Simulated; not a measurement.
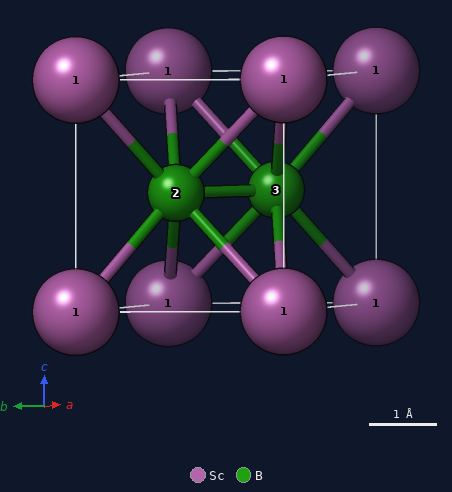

*The structure as given in the input (ball-and-stick view of the cell of the calculation, seen at an oblique angle; atoms are numbered from 1 in the order of the input). An atom can appear more than once, as a periodic image.*

Near neighbours in the periodic cell (some may lie outside the picture): Sc has 12 B at 2.51 Å; B has 3 B at 1.80 Å and 6 Sc at 2.51 Å.

## ScB2: elastic-constant calculation (part 1 of 2)

ScB2 (P6/mmm, 3 atoms in the cell), computed with DFT, PBEsol, all-electron LAPW, scalar-relativistic; elastic constants from stresses of strained cells, no spin polarisation.

The structure derives from an entry of the Crystallography Open Database. It belongs to a series of runs on one base structure; here: ions clamped. Figures and captions count atoms from 1; the log counts them from 0 in places.

Input file:
```yaml
crystal:
  lattice:
    - [3.12528579741, 0.0, 0.0]
    - [-1.56264289871, 2.70657689464, 0.0]
    - [0.0, 0.0, 3.48686864262]
  atoms:
    - { symbol: Sc, position: [0.0, 0.0, 0.0] }
    - { symbol: B, position: [0.333333333333, 0.666666666667, 0.5] }
    - { symbol: B, position: [0.666666666667, 0.333333333333, 0.5] }
kpoints:
  mp_grid: { grid: [10, 10, 8] }
scf:
  occupations: { method: fermi_dirac, width: 0.08 }
hamiltonian:
  xc: pbesol
  pseudopotentials: { kind: all_electron, lapw: { basis_error: 0.0005 } }
elastic:
  mode: clamped_ion
  stencil: two_point
  amplitude: 0.003
```

Launch command:
```bash
dft run input.yaml --threads 2 --pin off --max-ram 5120MiB --backend cpu --events-out ev --progress --plain --runs-dir out
```

Log:
```
LAPW: plane waves up to 9.396 Å⁻¹, error target 5.0e-4 eV per atom; small_component_spin mean_spin; B in spheres of 0.875 Å, 5 of its electrons in bands, Dirac shells []; Sc in spheres of 1.209 Å, 19 of its electrons in bands, Dirac shells [] (how accurate: hamiltonian.pseudopotentials.lapw.basis_error, Limitations)
Engine: dft, x86_64-unknown-linux-gnu
Pseudopotentials: kind: all_electron
Pseudopotential: Sc, LAPW, valence charge 19, lapw/all_electron/scalar/gaussian/Sc, Koelling and Harmon's equation, gaussian nucleus
Pseudopotential: B, LAPW, valence charge 5, lapw/all_electron/scalar/gaussian/B, Koelling and Harmon's equation, gaussian nucleus
Functional definition: PBEsol
  exchange = pbesol_x
  correlation = pbesol_c
Crystal: 3 atoms, lattice volume = 29.495 Å³
Basis set: ecut = 336.3390148059908 eV, 407 PW (Γ), exchange–correlation at level 2
Bands: 19, of which v1, the nominal top of the filled ones, is band 15 counted from 1 (14 counted from 0)
Symmetry: 24 space group operations
Space group: P6/mmm (ITA 191), of the structure as read, at distance tolerance 3.1e-5 Å
k-points: 70 of 800
Non-local potential: Sc, projectors of the file, none
Non-local potential: B, projectors of the file, none
Initial density: superposition of atomic densities (chi_scale 0.1, normalization cell, long waves kept (reshape's long-wave potential 0.00 eV rms))
Initial wavefunctions: plane waves of lowest kinetic energy (no species holds an atomic orbital)
Functional: x = pbesol(κ = 0.804, μ = 0.12345679012345678), c = pbesol(β = 0.046)
iter 1 solved again at ethr=1.21e-2 eV; its pass at ethr=1.00e-1 eV (dr2=3.50e0 eV) is discarded
SCF iter   1: F=—  HF=-22121.004080 eV  |F-HF|=—  |Δ(HF+E_count)|=         —  Δρ=7.78e-2  dr2=3.51e0  ethr=1.21e-2  ⟨swp⟩=2.0  Hψ=8674  notcnv=0
preconditioner: auto → none  [metal: Δε(μ)=0.117 eV  Ē_g=17.857 eV  σ=0.080 eV  W_gap=0.34  n_scr=8 (ndim 8)  ℏωp=26.5 eV  f_vac=0.000  D(μ)=0.57/eV (n_scr^D=2)  sad-step TF]
SCF iter   2: F=—  HF=-22119.946552 eV  |F-HF|=—  |Δ(HF+E_count)|=    1.06e0  Δρ=3.78e-2  dr2=8.18e-1  ethr=1.21e-2  ⟨swp⟩=2.8  Hψ=3772  notcnv=0
iter 3 solved again at ethr=1.48e-4 eV; its pass at ethr=2.82e-3 eV (dr2=4.29e-2 eV) is discarded
SCF iter   3: F=—  HF=-22119.743278 eV  |F-HF|=—  |Δ(HF+E_count)|=   2.03e-1  Δρ=9.37e-3  dr2=4.30e-2  ethr=1.48e-4  ⟨swp⟩=2.0  Hψ=6771  notcnv=0
SCF iter   4: F=—  HF=-22119.720694 eV  |F-HF|=—  |Δ(HF+E_count)|=         —  Δρ=2.45e-3  dr2=8.41e-4  ethr=1.48e-4  ⟨swp⟩=3.0  Hψ=4098  notcnv=0
the basis was enlarged: its passes take 176.4 KiB over the memory plan, 2 of 2 planned eigensolver slots
SCF iter   5: F=—  HF=-22119.719259 eV  |F-HF|=—  |Δ(HF+E_count)|=   1.43e-3  Δρ=7.32e-4  dr2=9.06e-5  ethr=2.90e-6  ⟨swp⟩=2.9  Hψ=3825  notcnv=0
SCF iter   6: F=—  HF=-22119.719214 eV  |F-HF|=—  |Δ(HF+E_count)|=   4.56e-5  Δρ=1.05e-4  dr2=1.70e-6  ethr=3.12e-7  ⟨swp⟩=2.8  Hψ=3793  notcnv=0
SCF iter   7: F=—  HF=-22119.719210 eV  |F-HF|=—  |Δ(HF+E_count)|=   3.69e-6  Δρ=1.00e-5  dr2=2.20e-8  ethr=5.85e-9  ⟨swp⟩=3.0  Hψ=3912  notcnv=0
SCF iter   8: F=—  HF=-22119.719210 eV  |F-HF|=—  |Δ(HF+E_count)|=   6.50e-9  Δρ=3.00e-6  dr2=5.41e-9  ethr=7.58e-11  ⟨swp⟩=3.0  Hψ=3932  notcnv=0
SCF iter   9: F=—  HF=-22119.719210 eV  |F-HF|=—  |Δ(HF+E_count)|=   2.49e-9  Δρ=4.15e-7  dr2=1.07e-10  ethr=1.86e-11  ⟨swp⟩=3.0  Hψ=3816  notcnv=0
SCF iter  10: F=—  HF=-22119.719210 eV  |F-HF|=—  |Δ(HF+E_count)|=  5.46e-11  Δρ=3.86e-8  dr2=8.77e-13  ethr=5.34e-12 (applied; sched 1.00e-12)  ⟨swp⟩=2.0  Hψ=3694  notcnv=0
SCF iter  11: F=-22119.719210 eV  HF=-22119.719210 eV  |F-HF|=1.82e-11  |Δ(HF+E_count)|=  1.46e-11  Δρ=2.19e-9  dr2=1.58e-15  ethr=5.34e-12 (applied; sched 1.00e-12)  ⟨swp⟩=2.0  Hψ=3694  notcnv=0
SCF 1 converged in 11 iterations: F = -22119.719210 eV  dr2 = 1.58e-15
Crystal: 3 atoms, lattice volume = 29.406 Å³
Basis set: ecut = 337.01337902756404 eV, 407 PW (Γ), exchange–correlation at level 2
Symmetry: 8 space group operations
k-points: 155 of 800
Initial density: handed on by an earlier stage of this run
Initial wavefunctions: plane waves of lowest kinetic energy (no species holds an atomic orbital; no wavefunctions were taken with the density)
iter 1 solved again at ethr=1.98e-7 eV; its pass at ethr=1.00e-1 eV (dr2=5.75e-5 eV) is discarded
SCF iter   1: F=—  HF=-22119.718842 eV  |F-HF|=—  |Δ(HF+E_count)|=         —  Δρ=4.24e-4  dr2=6.89e-5  ethr=1.98e-7  ⟨swp⟩=5.1  Hψ=24614  notcnv=0
preconditioner: auto → none  [metal: Δε(μ)=0.023 eV  Ē_g=8.451 eV  σ=0.080 eV  W_gap=0.07  n_scr=8 (ndim 8)  ℏωp=20.5 eV  f_vac=0.000  D(μ)=0.90/eV (n_scr^D=8)]
SCF iter   2: F=—  HF=-22119.718823 eV  |F-HF|=—  |Δ(HF+E_count)|=   1.92e-5  Δρ=1.60e-4  dr2=1.12e-5  ethr=1.98e-7  ⟨swp⟩=3.0  Hψ=8863  notcnv=0
SCF iter   3: F=—  HF=-22119.718818 eV  |F-HF|=—  |Δ(HF+E_count)|=   4.61e-6  Δρ=8.11e-5  dr2=1.87e-6  ethr=3.87e-8  ⟨swp⟩=3.0  Hψ=8555  notcnv=0
iter 4 solved again at ethr=6.20e-10 eV; its pass at ethr=6.43e-9 eV (dr2=1.80e-7 eV) is discarded
SCF iter   4: F=—  HF=-22119.718817 eV  |F-HF|=—  |Δ(HF+E_count)|=   4.75e-7  Δρ=2.81e-5  dr2=1.78e-7  ethr=6.20e-10  ⟨swp⟩=2.0  Hψ=14091  notcnv=0
SCF iter   5: F=—  HF=-22119.718817 eV  |F-HF|=—  |Δ(HF+E_count)|=   3.68e-8  Δρ=4.61e-6  dr2=3.94e-9  ethr=6.14e-10  ⟨swp⟩=2.9  Hψ=8357  notcnv=0
SCF iter   6: F=—  HF=-22119.718817 eV  |F-HF|=—  |Δ(HF+E_count)|=  5.78e-10  Δρ=3.91e-7  dr2=2.41e-11  ethr=1.36e-11  ⟨swp⟩=3.0  Hψ=8547  notcnv=0
SCF iter   7: F=—  HF=-22119.718817 eV  |F-HF|=—  |Δ(HF+E_count)|=  3.27e-11  Δρ=4.13e-8  dr2=2.39e-13  ethr=5.34e-12 (applied; sched 1.00e-12)  ⟨swp⟩=2.0  Hψ=8184  notcnv=0
SCF iter   8: F=-22119.718817 eV  HF=-22119.718817 eV  |F-HF|=3.64e-12  |Δ(HF+E_count)|=  1.09e-11  Δρ=3.93e-9  dr2=1.89e-15  ethr=5.34e-12 (applied; sched 1.00e-12)  ⟨swp⟩=2.0  Hψ=8184  notcnv=0
SCF 2 converged in 8 iterations: F = -22119.718817 eV  dr2 = 1.89e-15
Crystal: 3 atoms, lattice volume = 29.583 Å³
Basis set: ecut = 335.6680139992308 eV, 407 PW (Γ), exchange–correlation at level 2
iter 1 solved again at ethr=3.78e-7 eV; its pass at ethr=1.00e-1 eV (dr2=1.10e-4 eV) is discarded
SCF iter   1: F=—  HF=-22119.718765 eV  |F-HF|=—  |Δ(HF+E_count)|=         —  Δρ=4.20e-4  dr2=6.78e-5  ethr=3.78e-7  ⟨swp⟩=4.8  Hψ=23675  notcnv=0
preconditioner: auto → none  [metal: Δε(μ)=0.019 eV  Ē_g=8.415 eV  σ=0.080 eV  W_gap=0.06  n_scr=8 (ndim 8)  ℏωp=20.5 eV  f_vac=0.000  D(μ)=0.90/eV (n_scr^D=8)]
SCF iter   2: F=—  HF=-22119.718746 eV  |F-HF|=—  |Δ(HF+E_count)|=   1.85e-5  Δρ=1.59e-4  dr2=1.11e-5  ethr=2.34e-7  ⟨swp⟩=3.0  Hψ=8802  notcnv=0
SCF iter   3: F=—  HF=-22119.718742 eV  |F-HF|=—  |Δ(HF+E_count)|=   4.56e-6  Δρ=8.07e-5  dr2=1.86e-6  ethr=3.83e-8  ⟨swp⟩=3.0  Hψ=8557  notcnv=0
iter 4 solved again at ethr=6.22e-10 eV; its pass at ethr=6.40e-9 eV (dr2=1.80e-7 eV) is discarded
SCF iter   4: F=—  HF=-22119.718741 eV  |F-HF|=—  |Δ(HF+E_count)|=   4.58e-7  Δρ=2.80e-5  dr2=1.79e-7  ethr=6.22e-10  ⟨swp⟩=2.0  Hψ=14087  notcnv=0
SCF iter   5: F=—  HF=-22119.718741 eV  |F-HF|=—  |Δ(HF+E_count)|=   3.26e-8  Δρ=4.55e-6  dr2=3.88e-9  ethr=6.16e-10  ⟨swp⟩=2.9  Hψ=8358  notcnv=0
SCF iter   6: F=—  HF=-22119.718741 eV  |F-HF|=—  |Δ(HF+E_count)|=  3.60e-10  Δρ=3.84e-7  dr2=2.29e-11  ethr=1.34e-11  ⟨swp⟩=3.0  Hψ=8558  notcnv=0
SCF iter   7: F=—  HF=-22119.718741 eV  |F-HF|=—  |Δ(HF+E_count)|=  5.82e-11  Δρ=3.99e-8  dr2=2.45e-13  ethr=5.34e-12 (applied; sched 1.00e-12)  ⟨swp⟩=2.0  Hψ=8185  notcnv=0
SCF iter   8: F=-22119.718741 eV  HF=-22119.718741 eV  |F-HF|=1.09e-11  |Δ(HF+E_count)|=  1.09e-11  Δρ=3.81e-9  dr2=2.10e-15  ethr=5.34e-12 (applied; sched 1.00e-12)  ⟨swp⟩=2.0  Hψ=8185  notcnv=0
SCF 3 converged in 8 iterations: F = -22119.718741 eV  dr2 = 2.10e-15
Basis set: ecut = 337.01337902756416 eV, 407 PW (Γ), exchange–correlation at level 2
iter 1 solved again at ethr=1.37e-7 eV; its pass at ethr=1.00e-1 eV (dr2=3.97e-5 eV) is discarded
SCF iter   1: F=—  HF=-22119.718890 eV  |F-HF|=—  |Δ(HF+E_count)|=         —  Δρ=1.66e-4  dr2=6.46e-6  ethr=1.37e-7  ⟨swp⟩=5.2  Hψ=11223  notcnv=0
preconditioner: auto → none  [metal: Δε(μ)=0.022 eV  Ē_g=8.455 eV  σ=0.080 eV  W_gap=0.07  n_scr=8 (ndim 8)  ℏωp=20.5 eV  f_vac=0.000  D(μ)=0.90/eV (n_scr^D=8)]
SCF iter   2: F=—  HF=-22119.718888 eV  |F-HF|=—  |Δ(HF+E_count)|=   2.43e-6  Δρ=8.43e-5  dr2=2.50e-6  ethr=2.23e-8  ⟨swp⟩=3.0  Hψ=3971  notcnv=0
SCF iter   3: F=—  HF=-22119.718887 eV  |F-HF|=—  |Δ(HF+E_count)|=   7.26e-7  Δρ=4.52e-5  dr2=2.63e-7  ethr=8.62e-9  ⟨swp⟩=3.0  Hψ=3800  notcnv=0
iter 4 solved again at ethr=3.46e-11 eV; its pass at ethr=9.08e-10 eV (dr2=1.00e-8 eV) is discarded
SCF iter   4: F=—  HF=-22119.718887 eV  |F-HF|=—  |Δ(HF+E_count)|=   2.87e-9  Δρ=9.72e-6  dr2=9.92e-9  ethr=3.46e-11  ⟨swp⟩=2.0  Hψ=6343  notcnv=0
SCF iter   5: F=—  HF=-22119.718887 eV  |F-HF|=—  |Δ(HF+E_count)|=   6.90e-9  Δρ=1.03e-6  dr2=9.13e-11  ethr=3.42e-11  ⟨swp⟩=2.1  Hψ=3701  notcnv=0
SCF iter   6: F=—  HF=-22119.718887 eV  |F-HF|=—  |Δ(HF+E_count)|=  6.37e-10  Δρ=8.96e-8  dr2=8.05e-13  ethr=5.34e-12 (applied; sched 1.00e-12)  ⟨swp⟩=2.0  Hψ=3694  notcnv=0
SCF iter   7: F=-22119.718887 eV  HF=-22119.718887 eV  |F-HF|=7.28e-12  |Δ(HF+E_count)|=  4.73e-11  Δρ=8.63e-9  dr2=1.32e-14  ethr=5.34e-12 (applied; sched 1.00e-12)  ⟨swp⟩=2.0  Hψ=3694  notcnv=0
SCF 4 converged in 7 iterations: F = -22119.718887 eV  dr2 = 1.32e-14
iter 1 solved again at ethr=3.04e-8 eV; its pass at ethr=1.00e-1 eV (dr2=8.81e-6 eV) is discarded
```

Cost: the PBEsol elastic-constant run behind this (3 atoms in its input) took 50 s (wall time) on 2 threads of Intel Xeon Platinum 8488C (Sapphire Rapids), with a peak memory of 0.72 GiB. The host was shared with other jobs. The program was a development build.
